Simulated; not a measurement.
# Energy cuts through the bands of monolayer ZnGa₂S₄

A single sheet of ZnGa₂S₄, cut from the crystal (space group P6₃mc), with relaxed atoms (a = 3.731 Å in the plane). On the left, the states along lines of the zone; on the right, cuts at fixed wave vector, each scaled to its own maximum. Taken from an r²SCAN calculation by the program (a plane-wave cutoff of 500 eV and 12 × 12 × 1 k-points). Zero is the Fermi level.

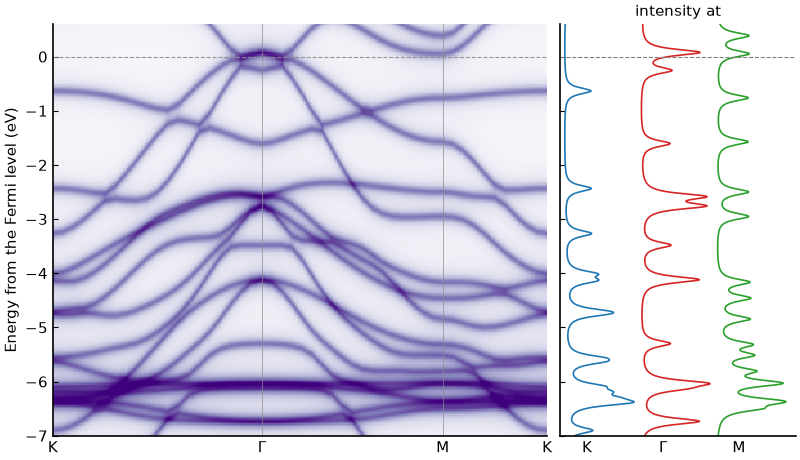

Bands cross the Fermi level on this path, so the sheet is a metal in this calculation. The layer is polar: the vacuum levels on its two sides differ by 3.0 eV, and that field shifts the states of one face against those of the other. Read downwards, the filled peaks at K begin at −0.63, −2.44 and −3.27 eV.

For this picture levels are drawn 140 meV wide (full width at half height), and joined by number between the computed points, so a crossing can look like a narrow gap; dark means much weight. Kohn–Sham levels stand in for the energies that photoemission would measure, and matrix elements, which fade or hide some bands in a real spectrum, are left out. Photoemission itself sees only the part below zero. Whether ZnGa₂S₄ takes this crystal structure at room conditions isn't tested here. Counted by oxidation states this would be a semiconductor: r²SCAN makes gaps too small and may have closed this one, or nearly so. Spin–orbit coupling is left out.

Run time: 55 s on 4 threads of Arm Neoverse V1, shared host (SCF, states at listed k-points, fields at the nuclei and DOS, r2SCAN, ZnGa2S4, 7 atoms, k-mesh 12×12×1, cutoff 500 eV).
